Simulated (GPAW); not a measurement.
# CoSi2: plasmons and their dispersion

Aim: the loss function of CoSi2 against energy and momentum transfer, as electron energy-loss or inelastic X-ray scattering sees it. The cell comes from an older database entry, whose edges can differ from later determinations, mostly by under a per cent.

Main program and level: GPAW 26.7.0; DFT, LDA, plane-wave PAW (GPAW data sets), scalar-relativistic, RPA, finite momentum transfer.

The database entry behind the starting cell differs from later determinations by our own check (0.1 to 0.3 % short, probably kX units), so it need not match the best structure at ambient conditions.

## 1. Set-up

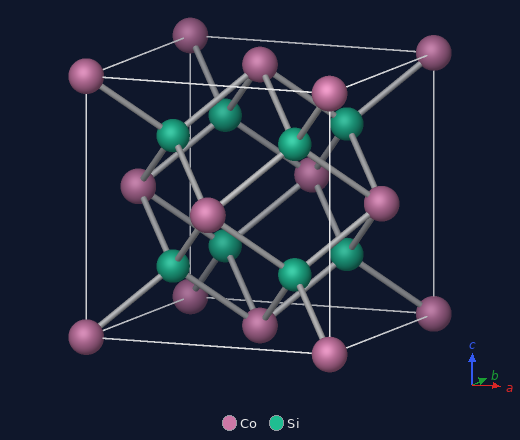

The starting structure, seen slightly off an axis (cobalt pink, silicon teal). This picture shows the conventional cell, with its axes. Some periodic images of atoms are drawn too.

Structure file:

```xyz
3
Lattice="0.0000 2.6780 2.6780 2.6780 0.0000 2.6780 2.6780 2.6780 0.0000" Properties=species:S:1:pos:R:3 pbc="T T T"
Co    0.0000    0.0000    0.0000
Si    4.0170    4.0170    4.0170
Si    1.3390    1.3390    1.3390
```

## 2. Bands for the response

The response needs many more empty bands than the density does.

This step: DFT, LDA, plane-wave PAW (GPAW data sets), scalar-relativistic, bands at fixed density (GPAW 26.7.0).

Input file nscf.py:

```python
from ase.dft.bandgap import bandgap
from gpaw import GPAW, FermiDirac

calc = GPAW('gs.gpw').fixed_density(kpts={'size': (10, 10, 10), 'gamma': True}, nbands=45, convergence={'bands': 39},
                                    occupations=FermiDirac(0.05), txt='nscf.txt')
print('gap (eV)', bandgap(calc, output=None)[0])
print('direct gap (eV)', bandgap(calc, direct=True, output=None)[0])
print('top band over the Fermi level (eV)', min(calc.get_eigenvalues(kpt=k)[38] for k in range(len(calc.get_ibz_k_points()))) - calc.get_fermi_level())
calc.write('full.gpw', mode='all')
```

On the command line:

```console
> OMP_NUM_THREADS=1 python nscf.py
```

Numbers of over 12 decimals in the logs are rounded to 6 here.

The log of the run:

```text
Diagonalizing LCAO Hamiltonian
Converting LCAO to pw mode
convergence criteria:
- Maximum integral of absolute [eigenst]ate change: 4e-08 eV^2 / valence electron
maximum number of iterations: 150

SCF iterations
|iter     |      energy | eigst |  dens |
|iter:   1||             | +3.69 |       |
|iter:   2||             | +2.31 |       |
|iter:   3||             | +1.68 |       |
[...]
|iter:  21||             | -7.23 |       |
|iter:  22||             | -7.37 |       |
|iter:  23||             | -7.55c|       |
SCF steps: 23
  __  _  _
 | _ |_)|_||  |
 |__||  | ||/\| - 26.7.0

Versions:
  Python: 3.12.14
  ASE:    3.29.0
  Numpy:  2.5.5
  Scipy:  1.18.1
  Libxc:  7.0.0

Input parameters:
  mode=PW(ecut=500.0),
  convergence={'bands': 39},
  gpts=array([20, 20, 20]),
  kpts=MonkhorstPack(size=(10, 10, 10), gamma=True),
  maxiter=150,
  nbands=45,
  occupations=Occupations(name='fermi-dirac', width=0.05, fixmagmom=False),
  parallel={},
  xc=XC(name='LDA')

--- standard output ---
gap (eV) 0.0
direct gap (eV) 0.0
top band over the Fermi level (eV) 32.564516
```

It took 69 s on 1 thread of Arm Neoverse V1, shared host; peak memory 0.18 GiB.

This run has no spin polarisation, although Co can carry a moment.

## 3. Loss at finite momentum

The inverse dielectric function at finite momentum is what electrons and inelastic X-rays measure.

This step: DFT, LDA, plane-wave PAW (GPAW data sets), scalar-relativistic, RPA, finite momentum transfer (GPAW 26.7.0).

Input file eels.py:

```python
import numpy as np
from gpaw.response.df import DielectricFunction

df = DielectricFunction('full.gpw', frequencies={'type': 'nonlinear', 'domega0': 0.03, 'omega2': 8},
                        ecut=50,
                        eta=0.15,
                        nbands=39,
                        txt='df.txt')
for i, q_c in enumerate([[0.1000000000, 0.0000000000, 0.0000000000], [0.2000000000, 0.0000000000, 0.0000000000], [0.3000000000, 0.0000000000, 0.0000000000], [0.4000000000, 0.0000000000, 0.0000000000]]):
    df.get_eels_spectrum(xc='RPA', q_c=np.array(q_c), filename=f'eels_{i}.csv')
```

On the command line:

```console
> OMP_NUM_THREADS=1 python eels.py
```

The log of the run:

```text
Using integrator: PointIntegrator
NonLinearFrequencyDescriptor(from 0.000 to 50.231 eV, 466 points)
Nonperiodic BCs:  [False False False]
Using integrator: PointIntegrator
NonLinearFrequencyDescriptor(from 0.000 to 50.231 eV, 466 points)
Nonperiodic BCs:  [False False False]
Using integrator: PointIntegrator

Calculating chi0 body with:
    Ground state adapter containing:
    Number of spins: 1
    Number of kpoints: 1000
    Number of irreducible kpoints: 47
    Number of completely occupied states: 6
    Number of partially occupied states: 9

    Linear response parametrization:
    q_c: [0.1, 0.0, 0.0]
    Number of frequency points: 466
    Planewave cutoff: 50.0
    Number of bands: 39
    Number of planewaves: 27
    Broadening (eta): 0.15

Integrating chi0 body.

Symmetries of q_c:
    Direct symmetries (Uq -> q): 6
    Indirect symmetries (TUq -> q): 0
In total 6 allowed symmetries.

220 groups of equivalent kpoints. 78.0% reduction.

Integral kind: spectral function
```

Wall time 38 s (1 thread); peak memory 0.24 GiB.

This step gave:

| Property | Result |
| --- | --- |
| centre of weight of the strongest loss peak in the window | 20.86 eV |

The momentum lies along (-0.58, 0.58, 0.58); shown as far as the bands summed reach, 33 eV; sum at mesh points, not converged in k. Loss function −Im 1/ε(q,E) against energy loss; read off at these points:

| energy loss (eV) | q = 0.20 Å⁻¹ | q = 0.41 Å⁻¹ | q = 0.61 Å⁻¹ | q = 0.81 Å⁻¹ |
| --- | --- | --- | --- | --- |
| 0.00 | 0 | 0 | 0 | 0 |
| 2.50 | 0.0590 | 0.0468 | 0.0590 | 0.0498 |
| 5.00 | 0.0680 | 0.0704 | 0.0719 | 0.0758 |
| 7.50 | 0.0956 | 0.0873 | 0.0957 | 0.104 |
| 10.00 | 0.156 | 0.147 | 0.141 | 0.149 |
| 12.50 | 0.251 | 0.253 | 0.226 | 0.224 |
| 15.00 | 0.523 | 0.493 | 0.429 | 0.374 |
| 17.50 | 1.28 | 1.21 | 1.03 | 0.933 |
| 20.00 | 3.12 | 3.08 | 2.67 | 1.89 |
| 20.44 | 3.49 | 3.29 | 2.60 | 2.10 |
| 21.35 | 3.04 | 2.99 | 2.79 | 2.49 |
| 22.02 | 2.89 | 2.86 | 2.85 | 2.36 |
| 22.50 | 2.57 | 2.69 | 2.55 | 2.31 |
| 25.00 | 1.11 | 1.25 | 1.42 | 1.69 |
| 27.50 | 0.468 | 0.520 | 0.622 | 0.775 |
| 30.00 | 0.234 | 0.276 | 0.318 | 0.397 |
| 32.50 | 0.252 | 0.254 | 0.266 | 0.321 |

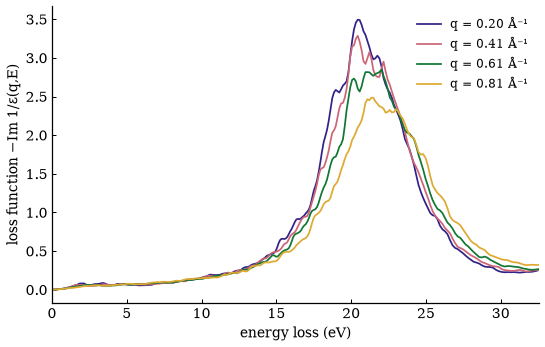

Loss function −Im 1/ε(q,E), plotted against energy loss.

The loss function −Im 1/ε(q,E) (q = 0.20 Å⁻¹) has its highest peak at 20.4 eV.

## 4. Results

| Property | Result |
| --- | --- |
| centre of weight of the strongest loss peak in the window (loss at finite momentum, q = 0.20 per Å) | 20.9 eV |

**Reading.** At q = 0.20 Å⁻¹ the loss function has distinct maxima near 20.5 eV. Loss at finite momentum: the centre of weight of the main loss peak, taken over the points above half height, moves from 20.9 eV at q = 0.20 Å⁻¹ to 22.2 eV at 0.81 Å⁻¹. Heights and fine structure depend on the k-mesh and the broadening typed. The window ends at 33 eV, and stronger loss can lie above it. 

[Machine, clock and banner lines and Python warnings are left out of the logs.]

[Logs are printed without paths, hosts, clocks, repeated set-up lines and the standing remarks that a program may print on its own settings, such as how far it seeks lower states.]

[Hosts, paths, dates, database ids (printed as entryN), source tags and the programs' standing remarks are cut or masked in the printed files.]
